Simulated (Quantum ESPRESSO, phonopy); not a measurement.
# SiC: optical frequency at Gamma without the LO-TO term, mode 6 against V/V0, fitted and tested on a withheld row

System: SiC, 2 Si and 2 C in the cell, space group P6_3mc. Cell as run: a = 3.056, b = 3.056, c = 5.015 Å, angles 90.0, 90.0, 120.0°, 4 atoms. From the study “SiC (P6_3mc): a volume series of phonon spectra”.

Method: DFT LDA, scalar-relativistic, plane waves, GBRV ultrasoft pseudopotentials (Quantum ESPRESSO 7.5). Settings shared by all rows: cutoff 45 Ry. The q-mesh is coarse, and the expansion can converge slowly with it. The printed pressures lie 0.11 GPa below −dE/dV of the same runs on average, in a series that spans 19 GPa: energy and stress disagree, as they do when the basis is incomplete, so the pressures are not converged.

Computed values, one withheld:

| V/V0 | optical frequency at Gamma without the LO-TO term, mode 6 (cm⁻¹) |
| --- | --- |
| 0.97 | 616.24 |
| 0.985 | 607.94 |
| 1 | 599.61 |
| 1.015 | ? |
| 1.03 | 582.72 |
| 1.045 | 574.15 |
| 1.06 | 565.53 |

**Question.** Fit the rows given and predict the optical frequency at Gamma without the LO-TO term, mode 6 at V/V0 = 1.015.

**Law.** A mode with a constant Grüneisen parameter γ obeys ln ω = const − γ ln V, a straight line in u = ln(V/1.015). In symbols, ln ω = c0 + c1 u, with optical frequency at Gamma without the LO-TO term, mode 6 in cm⁻¹.

**Fit.** Least squares on 6 rows: the means are -5.1017e-4 for u and 6.3814 for ln ω; the sums about the means are Sxx = 0.00612216 and Sxy = -0.00591908. So c1 = Sxy/Sxx = -0.96683 and c0 = 6.3814 − c1 × (-5.1017e-4) = 6.38091.

| V/V0 | u | ln ω | computed | fit | computed − fit |
| --- | --- | --- | --- | --- | --- |
| 0.97 | -0.045348 | 6.4236 | 616.24 | 616.929 | -0.689 |
| 0.985 | -0.030002 | 6.4101 | 607.94 | 607.843 | 0.097 |
| 1 | -0.014889 | 6.3963 | 599.61 | 599.026 | 0.584 |
| 1.03 | 0.01467 | 6.3677 | 582.72 | 582.149 | 0.571 |
| 1.045 | 0.029128 | 6.3529 | 574.15 | 574.068 | 0.082 |
| 1.06 | 0.04338 | 6.3378 | 565.53 | 566.212 | -0.682 |

The slope gives γ = −c1 = 0.967: the frequency falls as the cell expands.

**Prediction.** At V/V0 = 1.015, u = 0, the fit gives ln ω = 6.3809, so the law predicts 590.465 cm⁻¹. The computed value is 591.19 cm⁻¹, 0.725 above the prediction (0.1 % of it). The row lies between fitted rows, so this is an interpolation.

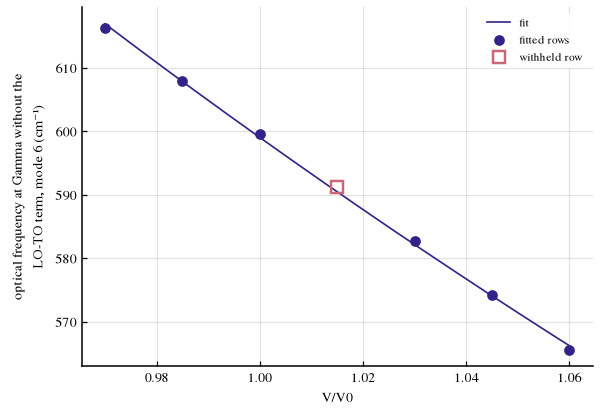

The rows, the fitted law and the withheld row.

Measured cost of this study's runs, whether or not they are used above (LDA, SiC, cutoff 45 Ry), on shared hosts:

| program | run | atoms | k-mesh | supercell | hardware | runs | wall time |
| --- | --- | --- | --- | --- | --- | --- | --- |
| Quantum ESPRESSO's pw.x | SCF | 4 | 6×6×4 | – | 8 MPI ranks of Arm Neoverse V2 | 1 | 1.6 s |
| Quantum ESPRESSO's pw.x | cell relaxation | 4 | 12×12×6 | – | 8 MPI ranks of Arm Neoverse V2 | 7 | 9.8 to 14 s each |
| Quantum ESPRESSO's pw.x | SCF | 4 | 12×12×6 | – | 8 MPI ranks of Arm Neoverse V2 | 7 | 3.7 to 4.1 s each |
| Quantum ESPRESSO's ph.x | phonons by linear response | 4 | 12×12×6 | – | 8 MPI ranks of Arm Neoverse V2 | 7 | 78 to 83 s each |
| Quantum ESPRESSO's pw.x | SCF | 32 in the unit cell | 4×4×2 | 2×2×2 | 2 MPI ranks of Arm Neoverse V2 | 8 | 6.9 to 8.8 min each |

Each time is that of one step. Some steps read the files of earlier runs, which need not all be listed here.

[Hosts, paths, dates, database ids (printed as entryN), source tags and the programs' standing remarks are cut or masked in the printed files.]

[A step with changed settings may run another functional than the one named; its input shows which.]
